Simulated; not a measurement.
## Magnetic state of EuZn2P2 from several starts

Does EuZn2P2 prefer parallel or opposed moments?

Method: PBE with U = 6 eV on Eu f; plane-wave spin-polarised DFT, collinear, PAW, self-consistent single point; PAW set soft_1.

The experiments to compare with:

For EuZn2P2, trigonal CaAl2Si2-type (oriented single crystal grown from Sn flux, 2 K), “Superexchange Interaction in Insulating EuZn2P2” (2023, arxiv:2307.11924) gives, by SQUID magnetisation isotherm: moment (saturated moment per Eu) 6.8 μB [field-saturated moment (14-24 kOe), not the zero-field ordered moment].

## Step 1: Set-up

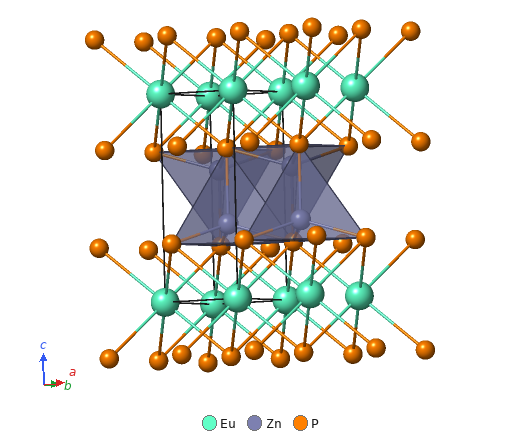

Start, viewed slightly off an axis; europium green, zinc blue, phosphorus orange. 2×1×1 cells are drawn. Some periodic images of atoms are drawn too.

## Step 2: Start 1: ferro +

The density is converged from the given moments; the state reached depends on that start.

All moments start parallel, the simplest order.

input.yaml

```yaml
crystal:
  lattice:
    - [4.0641881185, 0.0, 0.0]
    - [-2.0320940593, 3.5196901564, 0.0]
    - [0.0, 0.0, 6.91072704]
  atoms:
    - { symbol: Eu, position: [0.0, 0.0, 0.0], spin: 7.0 }
    - { symbol: Zn, position: [0.66666667, 0.33333333, 0.36594143] }
    - { symbol: Zn, position: [0.33333333, 0.66666667, 0.63405857] }
    - { symbol: P, position: [0.66666667, 0.33333333, 0.72976618] }
    - { symbol: P, position: [0.33333333, 0.66666667, 0.27023382] }
magnetization:
  spin_polarized: true
kpoints:
  mp_grid: { grid: [10, 10, 6] }
hamiltonian:
  xc: pbe
  hubbard:
    sites: [{ species: Eu, l: f, u_eff: 6.0 }]
    projectors: ortho-atomic
  pseudopotentials: { kind: paw, paw: { folder: soft_1 } }
scf:
  occupations: { method: fermi_dirac, width: 0.05 }
  lower_state_search: "off"
checkpoint:
  write: ground.run
  compress: false
  write_wavefunctions: false
  write_every: 100000
```

Run with:

```sh
$ dft run input.yaml --threads 4 --pin off --max-ram 8192MiB --backend cpu --events-out ev --progress --plain --runs-dir out
```

Numbers of over 12 decimals in the logs are rounded to 6 here.

The log of the run:

```text
Engine: dft, aarch64-unknown-linux-gnu
Pseudopotentials: kind: paw
Pseudopotential: Eu, paw, valence charge 17, recommended cutoff 420 eV (normal), soft_1/Eu.paw
Pseudopotential: Zn, paw, valence charge 12, recommended cutoff 420 eV (normal), soft_1/Zn.paw
Pseudopotential: P, paw, valence charge 5, recommended cutoff 420 eV (normal), soft_1/P.paw
Functional definition: PBE
  parameter kappa = 0.804
  parameter beta = 0.066725
  exchange = pbe_x(kappa = kappa, mu = beta*pi^2/3)
  correlation = pbe_c(beta = beta)
Crystal: 5 atoms, lattice volume = 98.856 Å³
Basis set: ecut = 420 eV, 1955 PW (Γ)
Bands: 35, of which v1, the nominal top of the filled ones, is band 26 counted from 1 (25 counted from 0)
Symmetry: 12 space group operations
Space group: P-3m1 (ITA 164), of the structure as read, at distance tolerance 4.6e-5 Å
Magnetic group: BNS 164.85 (UNI 1315), of the structure as read, at distance tolerance 4.6e-5 Å
k-points: 72 of 600
Non-local potential: Eu, projectors of the file, l = 0: 3, l = 1: 2, l = 2: 2, l = 3: 3
Non-local potential: Zn, projectors of the file, l = 0: 2, l = 1: 2, l = 2: 3, l = 3: 1
Non-local potential: P, projectors of the file, l = 0: 2, l = 1: 2, l = 2: 1
PAW form: soft (Blöchl's): semilocal exchange-correlation on the pseudo side does not see the compensation charge
PAW one-centre angular grid: Eu, 590 points (default); XC on 64 Gauss nodes
PAW one-centre angular grid: Zn, 590 points (default); XC on 64 Gauss nodes
PAW one-centre angular grid: P, 110 points (default); XC on 64 Gauss nodes
Initial density: superposition of atomic densities (chi_scale 0.1, normalization cell)
Starting moments: Σ|m| = 7 μB on 1 of 5 sites
Initial wavefunctions: pseudopotential atomic-orbital guess
Functional: x = pbe(κ = 0.804, μ = 0.219515), c = pbe(β = 0.066725)
SCF iter   1: F=—  HF=-16919.354346 eV  |F-HF|=—  |Δ(HF+E_count)|=         —  Δρ=1.87e-1 (↑1.87e-1 ↓1.39e-1)  dr2=9.59e0  dr2_m=2.33e1  M=7.003 μB ∫|m|=7.587 μB  β_m=1.00  ethr=3.10e-3  ⟨swp⟩=8.0  Hψ=25909  notcnv=0  defer=4
preconditioner: auto → Kerker (q_TF=auto, 2.443 Å⁻¹)  [metal: Δε(μ)=0.148 eV  Ē_g=10.220 eV  σ=0.050 eV  W_gap=0.47  n_scr=22 (ndim 8)  ℏωp=26.1 eV  f_vac=0.000  D(μ)=0.09/eV (n_scr^D=0)]
spin=Collinear: Kerker preconditioning applied to the charge; magnetization (m = ρ↑ − ρ↓) channel mixes plain (no charge-response kernel on spin).
SCF iter   2: F=—  HF=-16913.266146 eV  |F-HF|=—  |Δ(HF+E_count)|=    6.09e0  Δρ=3.65e-2 (↑3.65e-2 ↓1.92e-2)  dr2=3.83e0  dr2_m=4.13e-1  M=7.000 μB ∫|m|=7.334 μB  β_m=1.00  ethr=3.10e-3  ⟨swp⟩=3.1  Hψ=13227  notcnv=0  defer=466
preconditioner: auto → Resta (q_TF=auto, 2.443 Å⁻¹)  ε∞=6.7  [insulator: Δε(μ)=0.245 eV  Ē_g=10.961 eV  σ=0.050 eV  W_gap=0.84  n_scr=22 (ndim 8)  ℏωp=26.1 eV  f_vac=0.000  D(μ)=0.02/eV (n_scr^D=0)  ε∞_Penn≈6.7]
spin=Collinear: Resta preconditioning applied to the charge; magnetization (m = ρ↑ − ρ↓) channel mixes plain (no charge-response kernel on spin).
SCF iter   3: F=—  HF=-16913.974754 eV  |F-HF|=—  |Δ(HF+E_count)|=   7.09e-1  Δρ=9.96e-3 (↑9.96e-3 ↓8.40e-3)  dr2=7.91e-1  dr2_m=4.56e-3  M=7.000 μB ∫|m|=7.239 μB  β_m=1.00  ethr=3.10e-3  ⟨swp⟩=3.5  Hψ=11348  notcnv=0  defer=417
SCF iter   4: F=—  HF=-16916.547970 eV  |F-HF|=—  |Δ(HF+E_count)|=    2.57e0  Δρ=4.91e-3 (↑4.91e-3 ↓4.58e-3)  dr2=5.15e-2  dr2_m=4.87e-3  M=7.000 μB ∫|m|=7.201 μB  β_m=0.30  ethr=1.55e-3  ⟨swp⟩=3.3  Hψ=11801  notcnv=0  defer=392
SCF iter   5: F=—  HF=-16918.362552 eV  |F-HF|=—  |Δ(HF+E_count)|=    1.81e0  Δρ=4.77e-3 (↑3.35e-3 ↓4.77e-3)  dr2=3.58e-2  dr2_m=6.90e-3  M=7.000 μB ∫|m|=7.190 μB  β_m=0.30  ethr=1.01e-4  ⟨swp⟩=2.7  Hψ=9772  notcnv=0  defer=392
Mixer restart at iter 5: flushing history
spin-set hold released at iteration 5 (site moments contracting): the magnetisation degrees of freedom join the quasi-Newton model from the next iteration; the mixer history was flushed
SCF iter   6: F=—  HF=-16918.944356 eV  |F-HF|=—  |Δ(HF+E_count)|=   5.82e-1  Δρ=4.33e-3 (↑3.36e-3 ↓4.33e-3)  dr2=2.03e-2  dr2_m=8.74e-3  M=7.000 μB ∫|m|=7.181 μB  β_m=0.62  ethr=7.02e-5  ⟨swp⟩=2.5  Hψ=9305  notcnv=0  defer=392
SCF iter   7: F=—  HF=-16919.682706 eV  |F-HF|=—  |Δ(HF+E_count)|=   7.38e-1  Δρ=1.88e-3 (↑1.88e-3 ↓1.36e-3)  dr2=1.99e-3  dr2_m=2.13e-3  M=7.000 μB ∫|m|=7.170 μB  β_m=0.81  ethr=3.97e-5  ⟨swp⟩=2.7  Hψ=11536  notcnv=0  defer=392
SCF iter   8: F=—  HF=-16919.686365 eV  |F-HF|=—  |Δ(HF+E_count)|=   3.66e-3  Δρ=5.37e-4 (↑5.37e-4 ↓4.10e-4)  dr2=6.67e-4  dr2_m=5.57e-5  M=7.000 μB ∫|m|=7.172 μB  β_m=0.84  ethr=3.90e-6  ⟨swp⟩=2.0  Hψ=8939  notcnv=0  defer=391
SCF iter   9: F=—  HF=-16919.686700 eV  |F-HF|=—  |Δ(HF+E_count)|=   3.35e-4  Δρ=6.15e-4 (↑6.15e-4 ↓6.06e-4)  dr2=7.92e-4  dr2_m=2.60e-6  M=7.000 μB ∫|m|=7.173 μB  β_m=0.64  ethr=1.31e-6  ⟨swp⟩=2.0  Hψ=7864  notcnv=0  defer=391
SCF iter  10: F=—  HF=-16919.686464 eV  |F-HF|=—  |Δ(HF+E_count)|=   2.36e-4  Δρ=2.11e-4 (↑2.11e-4 ↓2.02e-4)  dr2=1.25e-4  dr2_m=7.74e-7  M=7.000 μB ∫|m|=7.173 μB  β_m=0.82  ethr=1.31e-6  ⟨swp⟩=2.0  Hψ=6120  notcnv=0  defer=391
SCF iter  11: F=—  HF=-16919.686499 eV  |F-HF|=—  |Δ(HF+E_count)|=   3.56e-5  Δρ=3.36e-5 (↑3.36e-5 ↓3.15e-5)  dr2=7.32e-6  dr2_m=2.94e-8  M=7.000 μB ∫|m|=7.173 μB  β_m=0.87  ethr=2.46e-7  ⟨swp⟩=2.0  Hψ=6994  notcnv=0  defer=390
SCF iter  12: F=—  HF=-16919.686508 eV  |F-HF|=—  |Δ(HF+E_count)|=   8.73e-6  Δρ=5.12e-5 (↑5.12e-5 ↓1.10e-5)  dr2=3.14e-6  dr2_m=4.56e-7  M=7.000 μB ∫|m|=7.173 μB  β_m=0.69  ethr=1.43e-8  ⟨swp⟩=2.0  Hψ=8667  notcnv=0  defer=390
SCF iter  13: F=—  HF=-16919.686508 eV  |F-HF|=—  |Δ(HF+E_count)|=   5.88e-7  Δρ=9.32e-6 (↑9.32e-6 ↓7.77e-6)  dr2=1.27e-7  dr2_m=4.28e-8  M=7.000 μB ∫|m|=7.173 μB  β_m=0.77  ethr=6.15e-9  ⟨swp⟩=2.0  Hψ=7923  notcnv=0  defer=390
SCF iter  14: F=-16919.686508 eV  HF=-16919.686508 eV  |F-HF|=9.92e-9  |Δ(HF+E_count)|=   1.69e-7  Δρ=1.98e-6 (↑1.98e-6 ↓1.76e-6)  dr2=7.63e-9  dr2_m=1.88e-9  M=7.000 μB ∫|m|=7.173 μB  ethr=1.96e-10  ⟨swp⟩=15.0  Hψ=25709  notcnv=0
SCF 1 converged in 14 iterations: F = -16919.686508 eV  dr2 = 7.63e-9
  greatest PAW one-centre occupation: 1.000 electrons in one spin orbital (limit 2), on the Eu atom at site 0 (counted from 0), in its partial waves of l = 0
SCF converged after 14 iterations
Magnetization: 7.0000 μB (29.0000 up, 22.0000 down)
Absolute magnetization: 7.1747 μB (∫|ρ↑−ρ↓|, with the PAW one-centre terms)
Spin contamination: 0.0144 ħ² per cell (⟨S²⟩ above its minimum at these occupations)
Per-site moments (μB) at R_I (Å): [(6.863092, 1.237051), (-0.00411463, 1.005632), (-0.00411463, 1.005632), (-0.027623, 1.005632), (-0.027623, 1.005632)]
Free energy (F): -16919.686508 eV
Harris-Foulkes:  -16919.686508 eV  (|F-HF|=9.92e-9)
Internal energy: -16919.686139 eV  (E = F + TS)
E sigma→0 (E₀):  -16919.686323 eV
Entropy (-TS):   -0.000369 eV (-0.074 meV/atom)
Fermi energy:    10.094580 eV
--- Per-component energies (eV) ---
  E_band       = 83.338793
  E_kinetic    = 727.278908
  E_local      = -6210.967366  (includes V_loc(G=0)·N_el)
  E_nonlocal   = 2381.398763
  E_hartree    = 2403.786951
  E_xc         = -451.083404
  E_vxc        = -397.731088  (∫ρ·V_xc dr)
  E_hubbard    = 0.216773  (on-site DFT+U / exact-exchange correction)
  E_vhub       = -20.435996  (the Hubbard potential's part of the band-sum identity)
  E_paw        = -11378.432872  (= ΣΔE_a)
  E_vpaw       = -1203.777332  (= ΣTr[D̂ρ^β])
  E_aug_tail   = -0.000523  (compensation charges beyond the density's cutoff)
  E_ewald      = -4391.883370
  E_smearing   = -0.000369  (= −TS)
  E_closure    = -0.000000  (closes the sum)
  Σ components = -16919.686508   (vs F -16919.686508, Δ=0.00e0)
Occupation matrices written to <dir>
```

Elapsed: 12 s, on 4 threads of Arm Neoverse V1, shared host; peak memory 0.72 GiB.

Site moment by atom:

| atom | site moment (μB) |
| --- | --- |
| Eu1 | 6.86 |
| Zn2 | 0.00 |
| Zn3 | 0.00 |
| P4 | -0.03 |
| P5 | -0.03 |

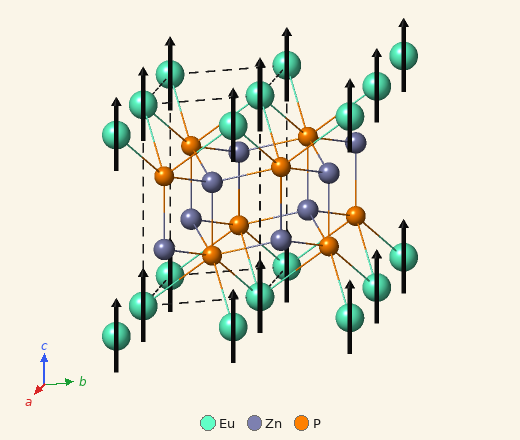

Site moment as arrows, the longest 6.86 μB. Up and down stand for the sign. Arrows give size and sign along the axis of quantisation, drawn up and down the page. Bonds to atoms that aren't drawn are left out. 2×2×1 cells are drawn. Some periodic images of atoms are drawn too.

The run ends ferromagnetic, with moments up to 6.86 μB.

## Step 3: Order 2, typed as antiferro q=(0,1/2,0) +−

Wavevectors q are in fractions of the reciprocal vectors of the first cell as typed.

Opposed moments come next; the k mesh has the same density, so that energies compare.

This order needs a doubled cell of 10 atoms.

input.yaml, the sections that differ from step 2:

```yaml
crystal:
  lattice:
    - [4.0641881185, 0.0, 0.0]
    - [-4.0641881186, 7.0393803128, 0.0]
    - [0.0, 0.0, 6.91072704]
  atoms:
    - { symbol: Eu, position: [0.0, 0.0, 0.0], spin: 7.0 }
    - { symbol: Eu, position: [0.0, 0.5, 0.0], spin: -7.0 }
    - { symbol: Zn, position: [0.66666667, 0.166666665, 0.36594143] }
    - { symbol: Zn, position: [0.66666667, 0.666666665, 0.36594143] }
    - { symbol: Zn, position: [0.33333333, 0.333333335, 0.63405857] }
    - { symbol: Zn, position: [0.33333333, 0.833333335, 0.63405857] }
    - { symbol: P, position: [0.66666667, 0.166666665, 0.72976618] }
    - { symbol: P, position: [0.66666667, 0.666666665, 0.72976618] }
    - { symbol: P, position: [0.33333333, 0.333333335, 0.27023382] }
    - { symbol: P, position: [0.33333333, 0.833333335, 0.27023382] }
kpoints:
  mp_grid: { grid: [10, 5, 6] }
# magnetization, hamiltonian, scf, checkpoint: as in step 2
```

The log of the run:

```text
[...]
Crystal: 10 atoms, lattice volume = 197.712 Å³
Basis set: ecut = 420 eV, 3889 PW (Γ)
Bands: 70, of which v1, the nominal top of the filled ones, is band 51 counted from 1 (50 counted from 0)
Symmetry: 4 space group operations
[...]
k-points: 96 of 300
[...]
Starting moments: Σ|m| = 14 μB on 2 of 10 sites
Starting magnetic order: antiferromagnet; a translation exchanges its spin sublattices: spin-degenerate at every k-point
[...]
SCF iter   1: F=—  HF=-33838.847784 eV  |F-HF|=—  |Δ(HF+E_count)|=         —  Δρ=1.65e-1 (↑1.65e-1 ↓1.65e-1)  dr2=1.93e1  dr2_m=4.68e1  M=0.000 μB ∫|m|=14.826 μB  β_m=1.00  ethr=3.10e-3  ⟨swp⟩=7.1  Hψ=33194  notcnv=0  defer=95
[...]
SCF iter  14: F=-33839.361069 eV  HF=-33839.361069 eV  |F-HF|=1.35e-8  |Δ(HF+E_count)|=   2.55e-7  Δρ=1.65e-6 (↑1.65e-6 ↓1.65e-6)  dr2=2.59e-8  dr2_m=1.27e-9  M=0.000 μB ∫|m|=14.221 μB  ethr=9.80e-11  ⟨swp⟩=17.5  Hψ=48030  notcnv=0
SCF 1 converged in 14 iterations: F = -33839.361069 eV  dr2 = 2.59e-8
[...]
SCF converged after 14 iterations
Magnetization: 0.0000 μB (51.0000 up, 51.0000 down)
Absolute magnetization: 14.2261 μB (∫|ρ↑−ρ↓|, with the PAW one-centre terms)
[...]
Per-site moments (μB) at R_I (Å): [(6.860125, 1.237051), (-6.860125, 1.237051), (0.00153347, 1.005632), (-0.00153347, 1.005632), (-0.00153347, 1.005632), (0.00153347, 1.005632), (-0.00577594, 1.005632), (0.00577594, 1.005632), (0.00577594, 1.005632), (-0.00577594, 1.005632)]
Free energy (F): -33839.361069 eV
[...]
Internal energy: -33839.360902 eV  (E = F + TS)
E sigma→0 (E₀):  -33839.360985 eV
Entropy (-TS):   -0.000167 eV (-0.017 meV/atom)
Fermi energy:    10.075948 eV
[...]
Occupation matrices written to <dir>
```

Elapsed: 39 s, on 4 threads; peak memory 2.2 GiB; 2.5 min of CPU time.

Site moment by atom:

| atom | site moment (μB) |
| --- | --- |
| Eu1 | 6.86 |
| Eu2 | -6.86 |
| Zn3 | 0.00 |
| Zn4 | 0.00 |
| Zn5 | 0.00 |
| Zn6 | 0.00 |
| P7 | -0.01 |
| P8 | 0.01 |
| P9 | 0.01 |
| P10 | -0.01 |

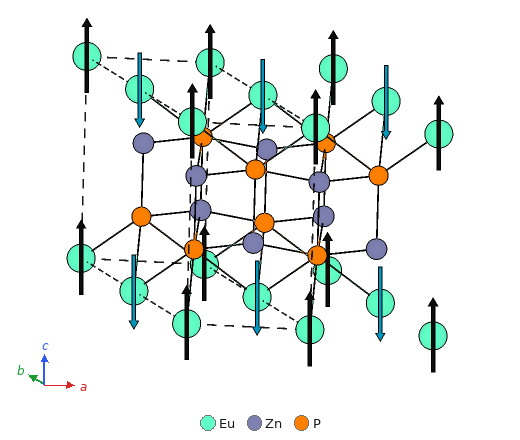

Site moment as arrows, the longest 6.86 μB. Up and down stand for the sign. Arrows give size and sign along the axis of quantisation, drawn up and down the page. The two directions have two colours. Bonds to atoms that aren't drawn are left out. 2×1×1 cells are drawn. Some periodic images of atoms are drawn too.

The run ends antiferromagnetic, with moments up to 6.86 μB, 1.19 meV an atom above the first run in free energy.

## Step 4: Ranking

Lowest of the starts tried; no proof of the ground state. Ranking, by row:

| typed order | final state | order kept | energy over the lowest (meV an atom) | energy (meV a magnetic atom) | largest moment (μB) | net moment (μB a cell) | atoms |
| --- | --- | --- | --- | --- | --- | --- | --- |
| ferro + | ferromagnetic | yes | 0 | 0 | 6.863 | 7 | 5 |
| antiferro q=(0,1/2,0) +- | antiferromagnetic | yes | 1.195 | 5.973 | 6.86 | 0 | 10 |

## Step 5: Results

| Property | Result |
| --- | --- |
| lowest state found | ferromagnetic (typed ferro +) |
| largest site moment in that state | 6.86 μB |
| net moment a cell in that state | 7 μB |
| next state | antiferromagnetic, 5.97 meV a magnetic atom higher |

**Reading.** Of the runs that finished, the ferromagnetic state from the start «ferro +» lies lowest, with moments up to 6.86 μB, 6.0 meV a magnetic atom below the next, an antiferromagnetic state. The moments on Eu change by no more than 1 % between the orders, so they keep their size. A coupling run on the lowest state with moments reads a negative rotation (-0.25 meV a cell at q = (0.00, 0.00, -0.50) of its cell, a point of a coarse mesh), so another order, collinear or not, may lie lower; for orders in the ranking the self-consistent energies outweigh this reading.

**Limits.** Only 2 distinct collinear end states were compared; further patterns, canted and longer-period orders are not in the ranking. Computed site moments are spin alone, and a bulk measurement is set against the net moment of the parallel state; measured ones hold the orbital part as well. The cell is a computed entry of a database, at its computed volume; whether it is the phase that this substance takes at low temperature was not checked, so the results belong to this structure alone. The program's own search for lower states was off in the run that this rests on. The 4f shell is half filled, so it carries no orbital moment to first order.

Calculation against experiment:

```
                                     quantity  measured  PBE with U = 6 eV on Eu f
moment (net of the parallel state, a Eu) (μB)       6.8              7.00 (+2.9 %)
```

Measured values from arxiv:2307.11924 (2023).

Verdict: The moment is off by +2.9 %. No cell relaxation is part of this session.

[Logs and program files are shortened in this print: banners, set-up blocks, solver, clock and traceback lines can be left out without a mark of their own.]

[Logs are printed without paths, hosts, clocks, repeated set-up lines and the standing remarks that a program may print on its own settings, such as how far it seeks lower states.]

[Hosts, paths, dates, database ids (printed as entryN), source tags and the programs' standing remarks are cut or masked in the printed files.]

[Where a cell is said to come from a database of computed structures, the database is the Materials Project.]
